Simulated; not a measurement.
## Run report: C3H9GaO, molecular dynamics (part 1 of 3)

System: C3H9GaO.
Method: RKS r2SCAN/def2-SVP.

The geometry comes from this level: PBE0-D4/def2-TZVP. Figures and captions count atoms from 1; the log counts them from 0 in places.

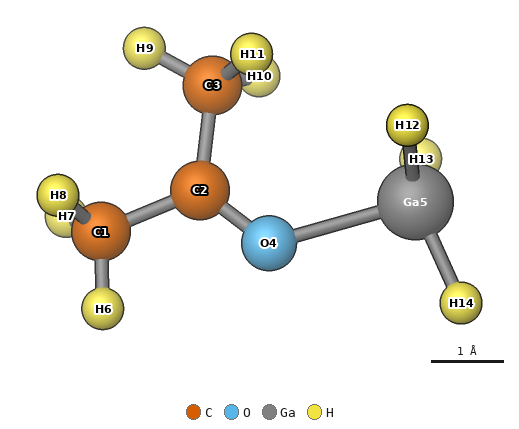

*The structure as given in the input (ball-and-stick view, seen at a tilt; atoms are numbered from 1 in the order of the input). Sticks mark near contacts.*

Bond lengths as drawn: C–C 1.49 Å, C–H 1.09 Å, C–O 1.22 Å, Ga–H 1.57 to 1.59 Å and Ga–O 2.11 Å.

## The input
```yaml
crystal:
  periodic: [false, false, false]
  atoms:
    - {symbol: C, position_ang: [-1.605256, 1.067008, 0.828193]}
    - {symbol: C, position_ang: [-0.463954, 0.307278, 0.246535]}
    - {symbol: C, position_ang: [0.604567, -0.194043, 1.155026]}
    - {symbol: O, position_ang: [-0.422045, 0.108340, -0.960158]}
    - {symbol: Ga, position_ang: [1.085739, -0.936055, -2.010102]}
    - {symbol: H, position_ang: [-2.303435, 1.374866, 0.053083]}
    - {symbol: H, position_ang: [-1.223681, 1.940628, 1.365271]}
    - {symbol: H, position_ang: [-2.113233, 0.444138, 1.570834]}
    - {symbol: H, position_ang: [0.420159, 0.055189, 2.198241]}
    - {symbol: H, position_ang: [1.563287, 0.220519, 0.828461]}
    - {symbol: H, position_ang: [0.689809, -1.277906, 1.030770]}
    - {symbol: H, position_ang: [0.950329, -2.316999, -1.242496]}
    - {symbol: H, position_ang: [2.307268, -0.023363, -1.575342]}
    - {symbol: H, position_ang: [0.497645, -0.798800, -3.459316]}
basis:
  gaussian: {orbitals: def2-SVP}
hamiltonian: {xc: {name: r2SCAN}}
md: {timestep: 0.5 fs, n_steps: 30, ensemble: nve, temperature: 1500, initial_velocities: maxwell_boltzmann, seed: 121}
```

Command:
```bash
dft run in.yaml --threads 4 --pin off --events-out ev --progress --plain --max-ram 11315MiB
```

## What the program printed
```
Functional definition: r2SCAN
  name "r2SCAN"
  cite "Furness, Kaplan, Ning, Perdew & Sun, J. Phys. Chem. Lett. 11, 8208 (2020) doi:10.1021/acs.jpclett.0c02405"
  cite "Furness, Kaplan, Ning, Perdew & Sun, J. Phys. Chem. Lett. 11, 9248 (2020) doi:10.1021/acs.jpclett.0c03077"
  parent r2scan
  parameter k0 = 0.174
  parameter k1 = 0.065
  parameter a1 = 4.9479
  exchange = r2scan_x(k0 = k0, k1 = k1, a1 = a1)
  correlation = r2scan_c
1494 factors; their error is unknown
mean field evaluation 1: about -57660.9231 eV, gradient 6.1e1 eV
mean field evaluation 2: about -57655.3980 eV, gradient 8.1e1 eV
mean field evaluation 4: about -57668.7939 eV, gradient 3.8e0 eV
mean field evaluation 8: about -57668.8330 eV, gradient 3.4e-1 eV
mean field evaluation 16: about -57668.7674 eV, gradient 2.9e-4 eV
mean field -57668.76744118 eV, -2119.2881141687 hartree, gradient 2.3e-5 eV, S^2 0.000000; 0 other end points of the search recorded, 0 dependent functions left out
the calculation of the forces begins
reference -57668.76745463 eV, -2119.2881146631 hartree; 33, 33 occupied and 100, 100 virtual orbitals, 1494 factors
md step     0: t =     0.00 fs  T =  1500.0 K  F+E_penalty+E_count = -57668.76744118 eV  E_kin = 2.326680 eV  conserved = -57666.44076120 eV  (29 SCF iters)
these checks for a lower state are left out or cut short: starts, cluster_reference, orbital_swaps, neighbouring_geometries, increment
1494 factors; their error is unknown
mean field -57668.73192000 eV, -2119.2868087894 hartree, gradient 2.6e-5 eV, S^2 0.000000; 0 other end points of the search recorded, 0 dependent functions left out
the calculation of the forces begins
reference -57668.73193344 eV, -2119.2868092836 hartree; 33, 33 occupied and 100, 100 virtual orbitals, 1494 factors
md step     1: t =     0.50 fs  T =  1477.3 K  F+E_penalty+E_count = -57668.73192000 eV  E_kin = 2.291477 eV  conserved = -57666.44044283 eV  (31 SCF iters)
[... from here on the SCF iterations and repeated set-up lines of each step are left out, up to the last step ...]
md step     2: t =     1.00 fs  T =  1416.4 K  F+E_penalty+E_count = -57668.63629710 eV  E_kin = 2.196962 eV  conserved = -57666.43933540 eV  (31 SCF iters)
md step     3: t =     1.50 fs  T =  1328.1 K  F+E_penalty+E_count = -57668.49788302 eV  E_kin = 2.060042 eV  conserved = -57666.43784112 eV  (31 SCF iters)
md step     4: t =     2.00 fs  T =  1227.2 K  F+E_penalty+E_count = -57668.34004139 eV  E_kin = 1.903611 eV  conserved = -57666.43643029 eV  (31 SCF iters)
md step     5: t =     2.50 fs  T =  1127.9 K  F+E_penalty+E_count = -57668.18498800 eV  E_kin = 1.749543 eV  conserved = -57666.43544517 eV  (31 SCF iters)
md step     6: t =     3.00 fs  T =  1040.2 K  F+E_penalty+E_count = -57668.04845397 eV  E_kin = 1.613463 eV  conserved = -57666.43499111 eV  (31 SCF iters)
md step     7: t =     3.50 fs  T =   968.9 K  F+E_penalty+E_count = -57667.93788164 eV  E_kin = 1.502915 eV  conserved = -57666.43496670 eV  (31 SCF iters)
md step     8: t =     4.00 fs  T =   914.6 K  F+E_penalty+E_count = -57667.85378913 eV  E_kin = 1.418595 eV  conserved = -57666.43519453 eV  (31 SCF iters)
md step     9: t =     4.50 fs  T =   874.8 K  F+E_penalty+E_count = -57667.79244341 eV  E_kin = 1.356906 eV  conserved = -57666.43553696 eV  (31 SCF iters)
md step    10: t =     5.00 fs  T =   846.0 K  F+E_penalty+E_count = -57667.74810319 eV  E_kin = 1.312176 eV  conserved = -57666.43592671 eV  (31 SCF iters)
md step    11: t =     5.50 fs  T =   823.9 K  F+E_penalty+E_count = -57667.71430660 eV  E_kin = 1.277986 eV  conserved = -57666.43632067 eV  (31 SCF iters)
md step    12: t =     6.00 fs  T =   804.7 K  F+E_penalty+E_count = -57667.68479723 eV  E_kin = 1.248160 eV  conserved = -57666.43663689 eV  (31 SCF iters)
md step    13: t =     6.50 fs  T =   785.4 K  F+E_penalty+E_count = -57667.65494099 eV  E_kin = 1.218206 eV  conserved = -57666.43673479 eV  (32 SCF iters)
md step    14: t =     7.00 fs  T =   765.5 K  F+E_penalty+E_count = -57667.62386673 eV  E_kin = 1.187395 eV  conserved = -57666.43647200 eV  (32 SCF iters)
md step    15: t =     7.50 fs  T =   748.3 K  F+E_penalty+E_count = -57667.59645427 eV  E_kin = 1.160626 eV  conserved = -57666.43582795 eV  (32 SCF iters)
md step    16: t =     8.00 fs  T =   740.3 K  F+E_penalty+E_count = -57667.58326900 eV  E_kin = 1.148221 eV  conserved = -57666.43504772 eV  (33 SCF iters)
md step    17: t =     8.50 fs  T =   749.1 K  F+E_penalty+E_count = -57667.59652698 eV  E_kin = 1.161901 eV  conserved = -57666.43462583 eV  (32 SCF iters)
md step    18: t =     9.00 fs  T =   778.5 K  F+E_penalty+E_count = -57667.64254963 eV  E_kin = 1.207518 eV  conserved = -57666.43503164 eV  (31 SCF iters)
md step    19: t =     9.50 fs  T =   824.3 K  F+E_penalty+E_count = -57667.71487401 eV  E_kin = 1.278551 eV  conserved = -57666.43632261 eV  (32 SCF iters)
md step    20: t =    10.00 fs  T =   873.9 K  F+E_penalty+E_count = -57667.79353844 eV  E_kin = 1.355513 eV  conserved = -57666.43802515 eV  (32 SCF iters)
md step    21: t =    10.50 fs  T =   910.8 K  F+E_penalty+E_count = -57667.85220463 eV  E_kin = 1.412781 eV  conserved = -57666.43942380 eV  (32 SCF iters)
md step    22: t =    11.00 fs  T =   921.2 K  F+E_penalty+E_count = -57667.86891579 eV  E_kin = 1.428923 eV  conserved = -57666.43999249 eV  (32 SCF iters)
md step    23: t =    11.50 fs  T =   899.1 K  F+E_penalty+E_count = -57667.83424592 eV  E_kin = 1.394637 eV  conserved = -57666.43960878 eV  (32 SCF iters)
md step    24: t =    12.00 fs  T =   847.7 K  F+E_penalty+E_count = -57667.75346484 eV  E_kin = 1.314961 eV  conserved = -57666.43850346 eV  (33 SCF iters)
md step    25: t =    12.50 fs  T =   777.6 K  F+E_penalty+E_count = -57667.64321910 eV  E_kin = 1.206126 eV  conserved = -57666.43709354 eV  (33 SCF iters)
md step    26: t =    13.00 fs  T =   702.3 K  F+E_penalty+E_count = -57667.52521974 eV  E_kin = 1.089420 eV  conserved = -57666.43579925 eV  (33 SCF iters)
md step    27: t =    13.50 fs  T =   634.9 K  F+E_penalty+E_count = -57667.41974416 eV  E_kin = 0.984838 eV  conserved = -57666.43490605 eV  (33 SCF iters)
md step    28: t =    14.00 fs  T =   584.5 K  F+E_penalty+E_count = -57667.34107843 eV  E_kin = 0.906560 eV  conserved = -57666.43451881 eV  (33 SCF iters)
md step    29: t =    14.50 fs  T =   555.1 K  F+E_penalty+E_count = -57667.29567183 eV  E_kin = 0.861069 eV  conserved = -57666.43460293 eV  (32 SCF iters)
these checks for a lower state are left out or cut short: starts, cluster_reference, orbital_swaps, neighbouring_geometries, increment
1494 factors; their error is unknown
mean field -57667.28248403 eV, -2119.2335430001 hartree, gradient 6.9e-6 eV, S^2 0.000000; 0 other end points of the search recorded, 0 dependent functions left out
the calculation of the forces begins
reference -57667.28249779 eV, -2119.2335435059 hartree; 33, 33 occupied and 100, 100 virtual orbitals, 1494 factors
1494 factors; their error is unknown
mean field evaluation 256: about -57665.8448 eV, gradient 2.7e1 eV
mean field -57667.28248403 eV, -2119.2335430001 hartree, gradient 1.5e-5 eV, S^2 0.000000; 1 other end points of the search recorded, 0 dependent functions left out
the calculation of the forces begins
reference -57667.28249779 eV, -2119.2335435059 hartree; 33, 33 occupied and 100, 100 virtual orbitals, 1494 factors
md step    30: t =    15.00 fs  T =   546.3 K  F+E_penalty+E_count = -57667.28248403 eV  E_kin = 0.847429 eV  conserved = -57666.43505543 eV  (29 SCF iters)
```

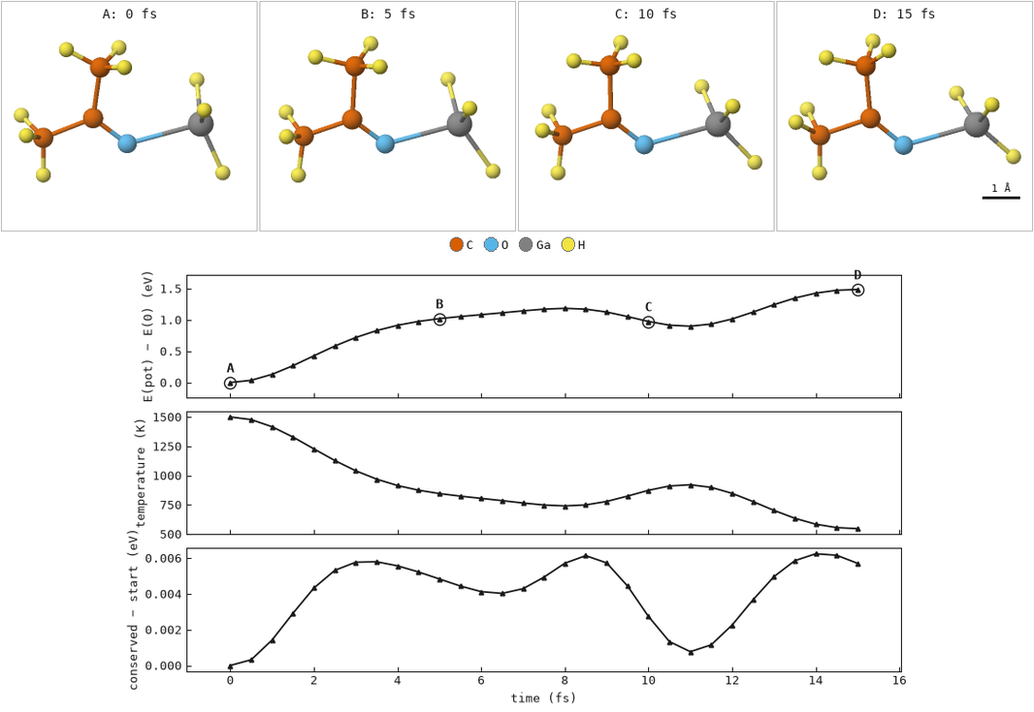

*Frames of the molecular dynamics (ball-and-stick, seen at a tilt) above the curves, on which the letters mark them.*

The trajectory kept here has 31 frames over 15 fs. The temperature starts at 1500 K, ranges from 546 to 1500 K and averages 756 K over the second half. The potential energy ends 1.485 eV above its first value. The conserved quantity stays within 0.0062 eV. After an unweighted best fit of the last frame on the first, the root-mean-square displacement is 0.37 Å, and H13 has moved furthest (0.65 Å).

```
Total energy: -57667.28249779 eV, -2119.2335435059 hartree
Atom 0 at    -1.489431     1.082126     0.831472 Å, force     0.425436     1.542190    -0.589522 eV/Å
Atom 1 at    -0.461894     0.173573     0.247907 Å, force    -0.614896     1.764151    -0.505712 eV/Å
Atom 2 at     0.490938    -0.124245     1.381399 Å, force     1.275255    -0.580105     1.506173 eV/Å
Atom 3 at    -0.438188     0.083327    -1.005517 Å, force    -0.000063    -1.351200     2.033828 eV/Å
Atom 4 at     1.076333    -0.935384    -2.054319 Å, force     0.329064    -1.121331     0.862561 eV/Å
Atom 5 at    -2.192095     1.466623     0.042757 Å, force     0.085886    -0.416482     1.016543 eV/Å
Atom 6 at    -0.846820     1.944634     1.206927 Å, force    -0.558597    -0.347044    -0.671357 eV/Å
Atom 7 at    -1.809337     0.734814     1.817282 Å, force    -1.022078    -0.304000    -0.251384 eV/Å
Atom 8 at    -0.014982     0.111227     2.410165 Å, force     0.830727    -0.301781    -1.880847 eV/Å
Atom 9 at     1.427177     0.532651     1.321088 Å, force    -1.064981    -0.591905    -0.279354 eV/Å
Atom 10 at     0.898383    -1.149933     1.514048 Å, force    -0.180603     0.156119    -0.588035 eV/Å
Atom 11 at     1.277598    -2.382995    -1.457988 Å, force    -0.340074     0.124417     0.355633 eV/Å
Atom 12 at     1.809825     0.225413    -1.535505 Å, force     1.554073     1.361258     0.824116 eV/Å
Atom 13 at     1.094540    -0.932188    -3.523642 Å, force    -0.719148     0.065715    -1.832641 eV/Å
Dipole moment:    -0.513332     0.437602     1.180163 e Å
```

## Trajectory as extended XYZ (Å, eV, eV/Å), 31 frames, from step=0 to step=30
```
14
Properties=species:S:1:pos:R:3:forces:R:3 step=0 time_fs=0.0 energy=-57668.76744 temperature=1500.0
C    -1.6053    1.0670    0.8282    0.0792  -0.0527  -0.0289
C    -0.4640    0.3073    0.2465   -0.0323   0.0966   0.5316
C     0.6046   -0.1940    1.1550   -0.1490   0.0839  -0.0069
O    -0.4220    0.1083   -0.9602    0.0893  -0.1657  -0.7841
Ga    1.0857   -0.9361   -2.0101   -0.0176   0.0044  -0.0370
H    -2.3034    1.3749    0.0531   -0.2022   0.0880  -0.2332
H    -1.2237    1.9406    1.3653    0.0857   0.2338   0.1587
H    -2.1132    0.4441    1.5708   -0.1415  -0.1483   0.2110
H     0.4202    0.0552    2.1982   -0.0281   0.0602   0.3134
H     1.5633    0.2205    0.8285    0.2760   0.0878  -0.0928
H     0.6898   -1.2779    1.0308    0.0518  -0.2967  -0.0411
H     0.9503   -2.3170   -1.2425    0.0084   0.0629  -0.0358
H     2.3073   -0.0234   -1.5753   -0.0545  -0.0433  -0.0197
H     0.4976   -0.7988   -3.4593    0.0348  -0.0110   0.0649
14
Properties=species:S:1:pos:R:3:forces:R:3 step=1 time_fs=0.5 energy=-57668.73192 temperature=1477.3
C    -1.5960    1.0657    0.8272    0.0507   0.5401  -0.2223
C    -0.4683    0.2993    0.2452    0.2232   0.2752   0.7328
C     0.6031   -0.1911    1.1634   -0.1701   0.6292   0.3850
O    -0.4231    0.1103   -0.9588    0.1183  -0.3466  -1.1256
Ga    1.0850   -0.9365   -2.0112    0.1699   0.2473  -0.2346
H    -2.3157    1.3707    0.0666   -0.0414   0.1080  -0.2511
H    -1.1974    1.9502    1.3551   -0.0831  -0.0783   0.0395
H    -2.1073    0.4493    1.5516   -0.3084  -0.3845   0.6855
H     0.3823    0.0703    2.2172    0.1948  -0.1479  -0.2990
H     1.5724    0.2362    0.8437   -0.0969  -0.0636   0.0419
H     0.6840   -1.2667    1.0357    0.1405  -0.5842   0.0056
H     0.9667   -2.3231   -1.2557   -0.0095   0.0678  -0.0104
H     2.3116    0.0109   -1.5668   -0.2923  -0.2412  -0.1004
H     0.5197   -0.8035   -3.4938    0.1041  -0.0213   0.3531
14
Properties=species:S:1:pos:R:3:forces:R:3 step=2 time_fs=1.0 energy=-57668.63630 temperature=1416.4
C    -1.5868    1.0644    0.8261   -0.0151   1.1088  -0.4150
C    -0.4725    0.2913    0.2441    0.4776   0.4483   0.9181
C     0.6016   -0.1880    1.1718   -0.2180   1.1096   0.7125
O    -0.4240    0.1122   -0.9576    0.1486  -0.5207  -1.4459
Ga    1.0842   -0.9369   -2.0123    0.3394   0.4689  -0.4191
H    -2.3281    1.3668    0.0795    0.1393   0.1210  -0.2518
H    -1.1712    1.9597    1.3451   -0.2522  -0.3747  -0.0648
H    -2.1021    0.4535    1.5340   -0.4633  -0.6004   1.1272
H     0.3449    0.0851    2.2355    0.4296  -0.3423  -0.8315
H     1.5812    0.2518    0.8590   -0.4428  -0.2102   0.1556
H     0.6786   -1.2569    1.0406    0.2229  -0.8301   0.0545
H     0.9831   -2.3291   -1.2689   -0.0273   0.0716   0.0152
H     2.3152    0.0446   -1.5586   -0.4932  -0.4215  -0.1707
H     0.5419   -0.8083   -3.5274    0.1546  -0.0284   0.6158
```

Time and hardware: the run behind this (14 atoms in its input) took 40 s of wall time on 4 threads of Intel Xeon 6975P-C. The host was shared, and the program was a development build.
